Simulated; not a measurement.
**SiNH (singlet): PBE-QIDH, RKS PBE0 over a scan of the distance Si1–N2, 6-31G**

Aim: run SiNH (singlet) with these functionals over a scan of the distance Si1–N2, and hold them against the top wave-function level at the same points.

Program: an electronic-structure code, Gaussian basis. Level of theory: 6-31G, all electrons in the functionals, frozen cores in the correlation of double hybrids and RPA. These are calculated values, not measurements.

The runs, in order: PBE-QIDH, RKS PBE0, at 1.220 Å; 1.418 Å; 1.557 Å; 1.717 Å; 1.909 Å; 2.198 Å; 2.432 Å; 2.838 Å; 3.392 Å; 4.223 Å; 5.309 Å (not every functional at every point).

29 further runs of the same task are left out: 5 for a known fault of the program, 19 that didn't finish, 5 set aside as unsound or not needed.

### 1 What is computed

The geometry derives from a PBE0/def2-TZVP stationary point (not a proven minimum). One bond is set to the value named and the two fragments are kept rigid.

3 atoms, charge 0, spin multiplicity 1.

Atoms are counted from 1 here; the program's logs count them from 0.

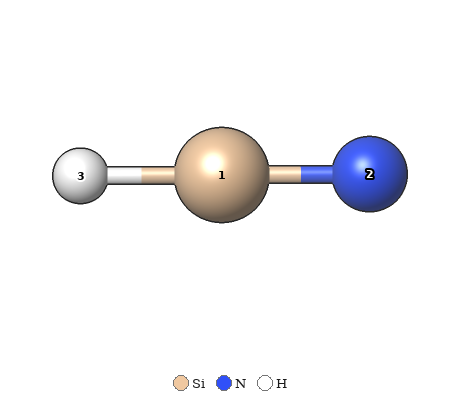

The structure; silicon light orange, nitrogen blue, hydrogen white; atoms are numbered from 1 in the order of the file.

Coordinates:

```
Si    0.0000    0.0000    0.0233
N     0.0000    0.0000   -1.5337
H     0.0000    0.0000    1.5104
```

No dispersion term is added.

The geometry shown and the zero of energy belong to the point 1.557 Å. The yardstick, FCI, and other wave-function levels (R restricted, U unrestricted, valence and pair active spaces) come from earlier runs.

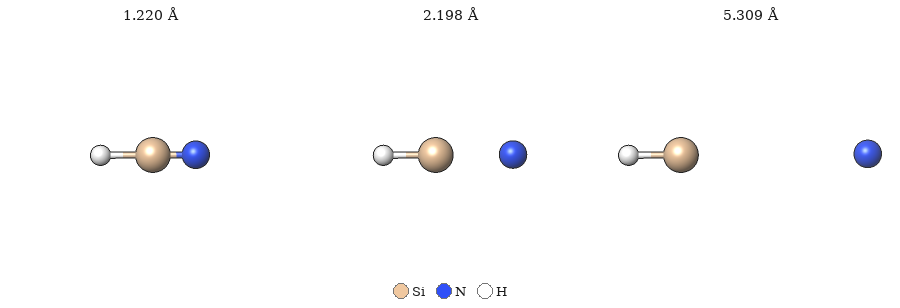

Three points of the scan; sticks are drawn by distance.

### 2 PBE-QIDH, 1.220 Å

in.yaml reads:

```yaml
crystal:
  periodic: [false, false, false]
  atoms:
    - {symbol: Si, position_ang: [0.000000, 0.000000, -0.089051]}
    - {symbol: N, position_ang: [0.000000, 0.000000, -1.309051]}
    - {symbol: H, position_ang: [0.000000, 0.000000, 1.398101]}
basis:
  gaussian: {orbitals: 6-31G}
hamiltonian: {xc: {name: PBE-QIDH}}
correlation: {electrons: outside_noble_gas}
```

Started as:

```bash
> dft run in.yaml --threads 1 --pin off --events-out ev --progress --plain --max-ram 2393MiB
```

The log of the run:

```text
Functional definition: PBE-QIDH
  name "PBE-QIDH"
  cite "Brémond, Sancho-García, Pérez-Jiménez & Adamo, J. Chem. Phys. 141, 031101 (2014) doi:10.1063/1.4890314"
  cite "Perdew, Burke & Ernzerhof, Phys. Rev. Lett. 77, 3865 (1996) doi:10.1103/PhysRevLett.77.3865"
  parameter a = 3^(-1/3)
  parameter c = 1/3
  exchange = (1 - a)*pbe_x + a*exact_x
  correlation = (1 - c)*pbe_c + c*(mp2_os + mp2_ss)
309 factors; integrals over basis functions are off by at most 1.1e-4 eV
mean field evaluation 1: about -9348.7583 eV, gradient 6.6e1 eV
mean field evaluation 2: about -9348.7665 eV, gradient 6.6e1 eV
mean field evaluation 4: about -9359.2887 eV, gradient 9.7e0 eV
mean field evaluation 8: about -9359.6648 eV, gradient 1.3e-1 eV
mean field evaluation 16: about -9359.6650 eV, gradient 8.6e-6 eV
mean field -9359.66501618 eV, -343.9613451359 hartree, gradient 8.6e-6 eV, S^2 0.000000; 0 other end points of the search recorded, 0 dependent functions left out
6 core orbitals not correlated: weight in the atoms' cores, before any rotation towards them, 0.999 or more for the frozen orbitals, at most 0.000 for the correlated occupied ones
reference -9359.66502480 eV, -343.9613454527 hartree; 5, 5 occupied and 13, 13 virtual orbitals, 309 factors
second order -5.93825415 eV of doubles, -0.00000000 eV of singles
Total energy: -9361.64444285 eV, -344.0340877243 hartree
```

It took 0.54 s on 1 thread of Arm Neoverse V1, shared host.

### 3 PBE-QIDH, 1.418 Å

in.yaml reads:

```yaml
crystal:
  periodic: [false, false, false]
  atoms:
    - {symbol: Si, position_ang: [0.000000, 0.000000, -0.023051]}
    - {symbol: N, position_ang: [0.000000, 0.000000, -1.441051]}
    - {symbol: H, position_ang: [0.000000, 0.000000, 1.464101]}
basis:
  gaussian: {orbitals: 6-31G}
magnetization: {spin_polarized: true, initial_magnetization: 0}
hamiltonian: {xc: {name: PBE-QIDH}}
correlation: {electrons: outside_noble_gas}
```

The command is unchanged.

The log of the run, shortened:

```text
Functional definition: PBE-QIDH
  name "PBE-QIDH"
  cite "Brémond, Sancho-García, Pérez-Jiménez & Adamo, J. Chem. Phys. 141, 031101 (2014) doi:10.1063/1.4890314"
  cite "Perdew, Burke & Ernzerhof, Phys. Rev. Lett. 77, 3865 (1996) doi:10.1103/PhysRevLett.77.3865"
[...]
307 factors; integrals over basis functions are off by at most 1.3e-4 eV
[...]
mean field -9365.61548449 eV, -344.1800208130 hartree, gradient 2.0e-6 eV, S^2 0.000000; 2 other end points of the search recorded, 0 dependent functions left out
6 core orbitals not correlated: weight in the atoms' cores, before any rotation towards them, 1.000 or more for the frozen orbitals, at most 0.000 for the correlated occupied ones
reference -9365.61549291 eV, -344.1800211221 hartree; 5, 5 occupied and 13, 13 virtual orbitals, 307 factors
second order -6.88863928 eV of doubles, -0.00000000 eV of singles
Total energy: -9367.91170600 eV, -344.2644053968 hartree
```

It took 1.4 s on 1 thread of Arm Neoverse V1, shared host.

From the report: ⟨S²⟩ of the determinant 0.000 (pure singlet: 0.00).

### 4 PBE-QIDH, 1.557 Å

in.yaml reads:

```yaml
crystal:
  periodic: [false, false, false]
  atoms:
    - {symbol: Si, position_ang: [0.000000, 0.000000, 0.023261]}
    - {symbol: N, position_ang: [0.000000, 0.000000, -1.533674]}
    - {symbol: H, position_ang: [0.000000, 0.000000, 1.510413]}
basis:
  gaussian: {orbitals: 6-31G}
magnetization: {spin_polarized: true, initial_magnetization: 0}
hamiltonian: {xc: {name: PBE-QIDH}}
correlation: {electrons: outside_noble_gas}
```

Launched as before.

The log of the run, shortened:

```text
Functional definition: PBE-QIDH
  name "PBE-QIDH"
  cite "Brémond, Sancho-García, Pérez-Jiménez & Adamo, J. Chem. Phys. 141, 031101 (2014) doi:10.1063/1.4890314"
  cite "Perdew, Burke & Ernzerhof, Phys. Rev. Lett. 77, 3865 (1996) doi:10.1103/PhysRevLett.77.3865"
[...]
305 factors; integrals over basis functions are off by at most 1.5e-4 eV
[...]
mean field -9366.71116077 eV, -344.2202861735 hartree, gradient 7.7e-6 eV, S^2 0.527617; 4 other end points of the search recorded, 0 dependent functions left out
6 core orbitals not correlated: weight in the atoms' cores, before any rotation towards them, 1.000 or more for the frozen orbitals, at most 0.000 for the correlated occupied ones
reference -9366.71116953 eV, -344.2202864954 hartree; 5, 5 occupied and 13, 13 virtual orbitals, 305 factors
second order -5.80057044 eV of doubles, -0.00000000 eV of singles
Total energy: -9368.64469301 eV, -344.2913421727 hartree
```

Wall time 3.1 s (1 thread of Arm Neoverse V1, shared host).

From the report: ⟨S²⟩ of the determinant 0.528 (pure singlet: 0.00). The determinant is far from a pure spin state, so its energy mixes those of several spin states (harmless only where they are near-degenerate, as at dissociation).

### 5 PBE-QIDH, 1.717 Å

in.yaml reads:

```yaml
crystal:
  periodic: [false, false, false]
  atoms:
    - {symbol: Si, position_ang: [0.000000, 0.000000, 0.076616]}
    - {symbol: N, position_ang: [0.000000, 0.000000, -1.640384]}
    - {symbol: H, position_ang: [0.000000, 0.000000, 1.563768]}
basis:
  gaussian: {orbitals: 6-31G}
magnetization: {spin_polarized: true, initial_magnetization: 0}
hamiltonian: {xc: {name: PBE-QIDH}}
correlation: {electrons: outside_noble_gas}
```

The command is unchanged.

The log of the run, shortened:

```text
Functional definition: PBE-QIDH
  name "PBE-QIDH"
  cite "Brémond, Sancho-García, Pérez-Jiménez & Adamo, J. Chem. Phys. 141, 031101 (2014) doi:10.1063/1.4890314"
  cite "Perdew, Burke & Ernzerhof, Phys. Rev. Lett. 77, 3865 (1996) doi:10.1103/PhysRevLett.77.3865"
[...]
304 factors; integrals over basis functions are off by at most 1.7e-4 eV
[...]
mean field -9366.88069546 eV, -344.2265164585 hartree, gradient 1.7e-6 eV, S^2 1.107173; 7 other end points of the search recorded, 0 dependent functions left out
6 core orbitals not correlated: weight in the atoms' cores, before any rotation towards them, 1.000 or more for the frozen orbitals, at most 0.000 for the correlated occupied ones
reference -9366.88070451 eV, -344.2265167909 hartree; 5, 5 occupied and 13, 13 virtual orbitals, 304 factors
second order -4.58264621 eV of doubles, -0.00000000 eV of singles
Total energy: -9368.40825324 eV, -344.2826531715 hartree
```

It took 4.3 s on 1 thread of Arm Neoverse V1, shared host.

From the report: ⟨S²⟩ of the determinant 1.107 (pure singlet: 0.00). The determinant is far from a pure spin state, so its energy mixes those of several spin states (harmless only where they are near-degenerate, as at dissociation).

From 1.557 Å: +22.8 kJ/mol.

### 6 PBE-QIDH, 1.909 Å

in.yaml reads:

```yaml
crystal:
  periodic: [false, false, false]
  atoms:
    - {symbol: Si, position_ang: [0.000000, 0.000000, 0.140616]}
    - {symbol: N, position_ang: [0.000000, 0.000000, -1.768384]}
    - {symbol: H, position_ang: [0.000000, 0.000000, 1.627768]}
basis:
  gaussian: {orbitals: 6-31G}
magnetization: {spin_polarized: true, initial_magnetization: 0}
hamiltonian: {xc: {name: PBE-QIDH}}
correlation: {electrons: outside_noble_gas}
```

Launched as before.

The log of the run, shortened:

```text
Functional definition: PBE-QIDH
  name "PBE-QIDH"
  cite "Brémond, Sancho-García, Pérez-Jiménez & Adamo, J. Chem. Phys. 141, 031101 (2014) doi:10.1063/1.4890314"
  cite "Perdew, Burke & Ernzerhof, Phys. Rev. Lett. 77, 3865 (1996) doi:10.1103/PhysRevLett.77.3865"
[...]
304 factors; integrals over basis functions are off by at most 1.8e-4 eV
[...]
mean field -9366.48981413 eV, -344.2121518346 hartree, gradient 2.4e-6 eV, S^2 1.633535; 6 other end points of the search recorded, 0 dependent functions left out
6 core orbitals not correlated: weight in the atoms' cores, before any rotation towards them, 1.000 or more for the frozen orbitals, at most 0.000 for the correlated occupied ones
reference -9366.48982363 eV, -344.2121521836 hartree; 5, 5 occupied and 13, 13 virtual orbitals, 304 factors
second order -3.58675019 eV of doubles, -0.00000000 eV of singles
Total energy: -9367.68540703 eV, -344.2560890630 hartree
```

Run time: 4.1 s. Hardware: 1 thread of Arm Neoverse V1, shared host.

From the report: ⟨S²⟩ of the determinant 1.634 (pure singlet: 0.00). The determinant is far from a pure spin state, so its energy mixes those of several spin states (harmless only where they are near-degenerate, as at dissociation).

From 1.557 Å: +92.6 kJ/mol.

### 7 PBE-QIDH, 2.198 Å

in.yaml reads:

```yaml
crystal:
  periodic: [false, false, false]
  atoms:
    - {symbol: Si, position_ang: [0.000000, 0.000000, 0.236949]}
    - {symbol: N, position_ang: [0.000000, 0.000000, -1.961051]}
    - {symbol: H, position_ang: [0.000000, 0.000000, 1.724101]}
basis:
  gaussian: {orbitals: 6-31G}
magnetization: {spin_polarized: true, initial_magnetization: 0}
hamiltonian: {xc: {name: PBE-QIDH}}
correlation: {electrons: outside_noble_gas}
```

Launched as before.

The log of the run, shortened:

```text
Functional definition: PBE-QIDH
  name "PBE-QIDH"
  cite "Brémond, Sancho-García, Pérez-Jiménez & Adamo, J. Chem. Phys. 141, 031101 (2014) doi:10.1063/1.4890314"
  cite "Perdew, Burke & Ernzerhof, Phys. Rev. Lett. 77, 3865 (1996) doi:10.1103/PhysRevLett.77.3865"
[...]
304 factors; integrals over basis functions are off by at most 1.9e-4 eV
[...]
mean field -9365.73524192 eV, -344.1844218174 hartree, gradient 2.5e-6 eV, S^2 2.259102; 5 other end points of the search recorded, 0 dependent functions left out
6 core orbitals not correlated: weight in the atoms' cores, before any rotation towards them, 1.000 or more for the frozen orbitals, at most 0.000 for the correlated occupied ones
reference -9365.73525181 eV, -344.1844221806 hartree; 5, 5 occupied and 13, 13 virtual orbitals, 304 factors
second order -2.46823936 eV of doubles, -0.00000000 eV of singles
Total energy: -9366.55799826 eV, -344.2146575551 hartree
```

It took 3.2 s on 1 thread of Arm Neoverse V1, shared host.

From the report: ⟨S²⟩ of the determinant 2.259 (pure singlet: 0.00). The determinant is far from a pure spin state, so its energy mixes those of several spin states (harmless only where they are near-degenerate, as at dissociation).

From 1.557 Å: +201.3 kJ/mol.

### 8 PBE-QIDH, 2.432 Å

in.yaml reads:

```yaml
crystal:
  periodic: [false, false, false]
  atoms:
    - {symbol: Si, position_ang: [0.000000, 0.000000, 0.314949]}
    - {symbol: N, position_ang: [0.000000, 0.000000, -2.117051]}
    - {symbol: H, position_ang: [0.000000, 0.000000, 1.802101]}
basis:
  gaussian: {orbitals: 6-31G}
magnetization: {spin_polarized: true, initial_magnetization: 0}
hamiltonian: {xc: {name: PBE-QIDH}}
correlation: {electrons: outside_noble_gas}
```

Same command.

The log of the run, shortened:

```text
Functional definition: PBE-QIDH
  name "PBE-QIDH"
  cite "Brémond, Sancho-García, Pérez-Jiménez & Adamo, J. Chem. Phys. 141, 031101 (2014) doi:10.1063/1.4890314"
  cite "Perdew, Burke & Ernzerhof, Phys. Rev. Lett. 77, 3865 (1996) doi:10.1103/PhysRevLett.77.3865"
[...]
304 factors; integrals over basis functions are off by at most 2.0e-4 eV
[...]
mean field -9365.31818969 eV, -344.1690954305 hartree, gradient 2.8e-6 eV, S^2 2.593895; 5 other end points of the search recorded, 0 dependent functions left out
6 core orbitals not correlated: weight in the atoms' cores, before any rotation towards them, 1.000 or more for the frozen orbitals, at most 0.000 for the correlated occupied ones
reference -9365.31819984 eV, -344.1690958033 hartree; 5, 5 occupied and 13, 13 virtual orbitals, 304 factors
second order -1.94575152 eV of doubles, -0.00000000 eV of singles
Total energy: -9365.96678367 eV, -344.1929308197 hartree
```

Run time: 3.9 s. Hardware: 1 thread of Arm Neoverse V1, shared host.

From the report: ⟨S²⟩ of the determinant 2.594 (pure singlet: 0.00). The determinant is far from a pure spin state, so its energy mixes those of several spin states (harmless only where they are near-degenerate, as at dissociation).

From 1.557 Å: +258.4 kJ/mol.

### 9 PBE-QIDH, 2.838 Å

in.yaml reads:

```yaml
crystal:
  periodic: [false, false, false]
  atoms:
    - {symbol: Si, position_ang: [0.000000, 0.000000, -0.450283]}
    - {symbol: N, position_ang: [0.000000, 0.000000, 2.387717]}
    - {symbol: H, position_ang: [0.000000, 0.000000, -1.937435]}
basis:
  gaussian: {orbitals: 6-31G}
magnetization: {spin_polarized: true, initial_magnetization: 0}
hamiltonian: {xc: {name: PBE-QIDH}}
correlation: {electrons: outside_noble_gas}
```

Launched as before.

The log of the run, shortened:

```text
Functional definition: PBE-QIDH
  name "PBE-QIDH"
  cite "Brémond, Sancho-García, Pérez-Jiménez & Adamo, J. Chem. Phys. 141, 031101 (2014) doi:10.1063/1.4890314"
  cite "Perdew, Burke & Ernzerhof, Phys. Rev. Lett. 77, 3865 (1996) doi:10.1103/PhysRevLett.77.3865"
[...]
304 factors; integrals over basis functions are off by at most 2.0e-4 eV
[...]
mean field -9364.97295182 eV, -344.1564081729 hartree, gradient 8.7e-6 eV, S^2 2.871088; 5 other end points of the search recorded, 0 dependent functions left out
6 core orbitals not correlated: weight in the atoms' cores, before any rotation towards them, 1.000 or more for the frozen orbitals, at most 0.000 for the correlated occupied ones
reference -9364.97296190 eV, -344.1564085431 hartree; 5, 5 occupied and 13, 13 virtual orbitals, 304 factors
second order -1.60107325 eV of doubles, -0.00000000 eV of singles
Total energy: -9365.50665298 eV, -344.1760213286 hartree
```

It took 4.3 s on 1 thread of Arm Neoverse V1, shared host.

From the report: ⟨S²⟩ of the determinant 2.871 (pure singlet: 0.00). The determinant is far from a pure spin state, so its energy mixes those of several spin states (harmless only where they are near-degenerate, as at dissociation).

From 1.557 Å: +302.8 kJ/mol.

### 10 PBE-QIDH, 3.392 Å

in.yaml reads:

```yaml
crystal:
  periodic: [false, false, false]
  atoms:
    - {symbol: Si, position_ang: [0.000000, 0.000000, 0.634949]}
    - {symbol: N, position_ang: [0.000000, 0.000000, -2.757051]}
    - {symbol: H, position_ang: [0.000000, 0.000000, 2.122101]}
basis:
  gaussian: {orbitals: 6-31G}
magnetization: {spin_polarized: true, initial_magnetization: 0}
hamiltonian: {xc: {name: PBE-QIDH}}
correlation: {electrons: outside_noble_gas}
```

Same command.

The log of the run, shortened:

```text
Functional definition: PBE-QIDH
  name "PBE-QIDH"
  cite "Brémond, Sancho-García, Pérez-Jiménez & Adamo, J. Chem. Phys. 141, 031101 (2014) doi:10.1063/1.4890314"
  cite "Perdew, Burke & Ernzerhof, Phys. Rev. Lett. 77, 3865 (1996) doi:10.1103/PhysRevLett.77.3865"
[...]
304 factors; integrals over basis functions are off by at most 2.0e-4 eV
[...]
mean field -9364.83280673 eV, -344.1512579355 hartree, gradient 3.3e-6 eV, S^2 2.977659; 5 other end points of the search recorded, 0 dependent functions left out
6 core orbitals not correlated: weight in the atoms' cores, before any rotation towards them, 1.000 or more for the frozen orbitals, at most 0.000 for the correlated occupied ones
reference -9364.83281709 eV, -344.1512583164 hartree; 5, 5 occupied and 13, 13 virtual orbitals, 304 factors
second order -1.49711992 eV of doubles, -0.00000000 eV of singles
Total energy: -9365.33185706 eV, -344.1695976972 hartree
```

It took 5.5 s on 1 thread of Arm Neoverse V1, shared host.

From the report: ⟨S²⟩ of the determinant 2.978 (pure singlet: 0.00). The determinant is far from a pure spin state, so its energy mixes those of several spin states (harmless only where they are near-degenerate, as at dissociation).

From 1.557 Å: +319.6 kJ/mol.

### 11 PBE-QIDH, 4.223 Å

in.yaml reads:

```yaml
crystal:
  periodic: [false, false, false]
  atoms:
    - {symbol: Si, position_ang: [0.000000, 0.000000, 0.911949]}
    - {symbol: N, position_ang: [0.000000, 0.000000, -3.311051]}
    - {symbol: H, position_ang: [0.000000, 0.000000, 2.399101]}
basis:
  gaussian: {orbitals: 6-31G}
magnetization: {spin_polarized: true, initial_magnetization: 0}
hamiltonian: {xc: {name: PBE-QIDH}}
correlation: {electrons: outside_noble_gas}
```

Launched as before.

The log of the run, shortened:

```text
Functional definition: PBE-QIDH
  name "PBE-QIDH"
  cite "Brémond, Sancho-García, Pérez-Jiménez & Adamo, J. Chem. Phys. 141, 031101 (2014) doi:10.1063/1.4890314"
  cite "Perdew, Burke & Ernzerhof, Phys. Rev. Lett. 77, 3865 (1996) doi:10.1103/PhysRevLett.77.3865"
[...]
304 factors; integrals over basis functions are off by at most 2.3e-4 eV
[...]
mean field -9364.79102336 eV, -344.1497224252 hartree, gradient 2.1e-6 eV, S^2 3.001727; 2 other end points of the search recorded, 0 dependent functions left out
6 core orbitals not correlated: weight in the atoms' cores, before any rotation towards them, 1.000 or more for the frozen orbitals, at most 0.000 for the correlated occupied ones
reference -9364.79103450 eV, -344.1497228344 hartree; 5, 5 occupied and 13, 13 virtual orbitals, 304 factors
second order -1.47022770 eV of doubles, -0.00000000 eV of singles
Total energy: -9365.28111040 eV, -344.1677327915 hartree
```

Wall time 4.9 s (1 thread of Arm Neoverse V1, shared host).

From the report: ⟨S²⟩ of the determinant 3.002 (pure singlet: 0.00). The determinant is far from a pure spin state, so its energy mixes those of several spin states (harmless only where they are near-degenerate, as at dissociation).

From 1.557 Å: +324.5 kJ/mol.

### 12 PBE-QIDH, 5.309 Å

in.yaml reads:

```yaml
crystal:
  periodic: [false, false, false]
  atoms:
    - {symbol: Si, position_ang: [0.000000, 0.000000, 1.273949]}
    - {symbol: N, position_ang: [0.000000, 0.000000, -4.035051]}
    - {symbol: H, position_ang: [0.000000, 0.000000, 2.761101]}
basis:
  gaussian: {orbitals: 6-31G}
magnetization: {spin_polarized: true, initial_magnetization: 0}
hamiltonian: {xc: {name: PBE-QIDH}}
correlation: {electrons: outside_noble_gas}
```

The command is unchanged.

The log of the run, shortened:

```text
Functional definition: PBE-QIDH
  name "PBE-QIDH"
  cite "Brémond, Sancho-García, Pérez-Jiménez & Adamo, J. Chem. Phys. 141, 031101 (2014) doi:10.1063/1.4890314"
  cite "Perdew, Burke & Ernzerhof, Phys. Rev. Lett. 77, 3865 (1996) doi:10.1103/PhysRevLett.77.3865"
[...]
304 factors; integrals over basis functions are off by at most 2.0e-4 eV
[...]
mean field -9364.78179648 eV, -344.1493833434 hartree, gradient 2.2e-6 eV, S^2 3.003598; 5 other end points of the search recorded, 0 dependent functions left out
6 core orbitals not correlated: weight in the atoms' cores, before any rotation towards them, 1.000 or more for the frozen orbitals, at most 0.000 for the correlated occupied ones
reference -9364.78180762 eV, -344.1493837529 hartree; 5, 5 occupied and 13, 13 virtual orbitals, 304 factors
second order -1.46430159 eV of doubles, -0.00000000 eV of singles
Total energy: -9365.26990815 eV, -344.1673211165 hartree
```

Run time: 10 s. Hardware: 1 thread of Arm Neoverse V1, shared host.

From the report: ⟨S²⟩ of the determinant 3.004 (pure singlet: 0.00). The determinant is far from a pure spin state, so its energy mixes those of several spin states (harmless only where they are near-degenerate, as at dissociation).

From 1.557 Å: +325.6 kJ/mol.

### 13 RKS PBE0, 1.418 Å

in.yaml reads:

```yaml
crystal:
  periodic: [false, false, false]
  atoms:
    - {symbol: Si, position_ang: [0.000000, 0.000000, -0.023051]}
    - {symbol: N, position_ang: [0.000000, 0.000000, -1.441051]}
    - {symbol: H, position_ang: [0.000000, 0.000000, 1.464101]}
basis:
  gaussian: {orbitals: 6-31G}
hamiltonian: {xc: {name: PBE0}}
```

Launched as before.

The log of the run:

```text
Functional definition: PBE0
  name "PBE0"
  cite "Adamo & Barone, J. Chem. Phys. 110, 6158 (1999) doi:10.1063/1.478522"
  cite "Perdew, Burke & Ernzerhof, Phys. Rev. Lett. 77, 3865 (1996) doi:10.1103/PhysRevLett.77.3865"
  parent pbe
  parameter a = 0.25
  parameter kappa = 0.804
  parameter beta = 0.06672455060314922
  exchange = (1 - a)*pbe_x(kappa = kappa, mu = beta*pi^2/3) + a*exact_x
  correlation = pbe_c(beta = beta)
307 factors; integrals over basis functions are off by at most 1.3e-4 eV
mean field evaluation 1: about -9356.6989 eV, gradient 7.8e1 eV
mean field evaluation 2: about -9250.7798 eV, gradient 1.5e2 eV
mean field evaluation 4: about -9371.6188 eV, gradient 1.3e1 eV
mean field evaluation 8: about -9371.9856 eV, gradient 3.1e-1 eV
mean field evaluation 16: about -9371.9847 eV, gradient 4.9e-5 eV
mean field -9371.98472367 eV, -344.4140860353 hartree, gradient 4.9e-5 eV, S^2 0.000000; 0 other end points of the search recorded, 0 dependent functions left out
reference -9371.98474425 eV, -344.4140867919 hartree; 11, 11 occupied and 13, 13 virtual orbitals, 307 factors
Total energy: -9371.98474425 eV, -344.4140867919 hartree
```

Wall time 0.39 s (1 thread of Arm Neoverse V1, shared host).

[end of part 1 of 2]
